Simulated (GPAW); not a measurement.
The Mg K edge of atom 2 in MgSe (F-43m), with 4 Se at 2.57 Å (tetrahedral, site symmetry -43m), was computed in 2 ways: full core hole (charged cell) and no core hole. Program and functional: GPAW, LDA, Gaussian full width 0.9 eV up to 4 eV, rising linearly to 3.5 eV at 25 eV; cells of 2 and 8 atoms (the run without a hole in the smaller).

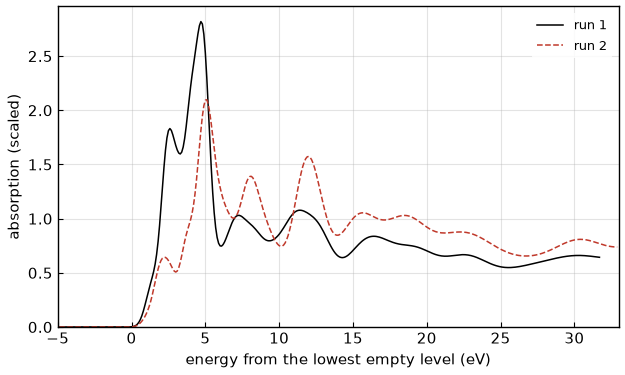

Each run is counted from its own lowest empty level or Fermi level and scaled to a mean of 1 over its first 20 eV.

**Question.** Which run is which?

Run 1: full core hole (charged cell) (area from −2 to 6 eV 8.1, main maxima 2.6 eV (1.83), 4.7 eV (2.82), 7.3 eV (1.03) and 11.4 eV (1.08)). Run 2: no core hole (area from −2 to 6 eV 5.0, main maxima 2.2 eV (0.64), 5.1 eV (2.10), 8.1 eV (1.39), 12.0 eV (1.57) and 15.7 eV (1.05)). With each curve scaled to its own mean, the area from −2 to 6 eV with the hole is 8.1 against 5.0, and the centre of weight from −1 to 20 eV moves by -1.6 eV: the hole pulls the absorber's empty states down.

Wall times of the underlying runs (GPAW, LDA, MgSe, cutoff 430 eV), all on 4 MPI ranks of AMD EPYC 9R14 (Zen 4), shared host:

| run | atoms | k-mesh | spectrum's k-mesh | empty bands | core hole | wall time |
| --- | --- | --- | --- | --- | --- | --- |
| SCF | 2 | 7×7×7 | – | – | – | 3.4 s |
| core-level spectrum | 2 | 7×7×7 | 7×7×7 | 34 | – | 9.2 s |
| core-level spectrum | 8 | 3×3×3 | 4×4×4 | 127 | FCH | 22 s |

[Hosts, paths, dates, database ids (printed as entryN), source tags and the programs' standing remarks are cut or masked in the printed files.]

[Lists of maxima count a maximum above −3 eV only where it reaches 4 % of the highest in the window and stands out from its surroundings by 2 % of it (1.5 % where it reaches 55 %); shoulders and weaker maxima are passed over, and of the rest the first, up to two pre-edge ones and the few strongest are named.]
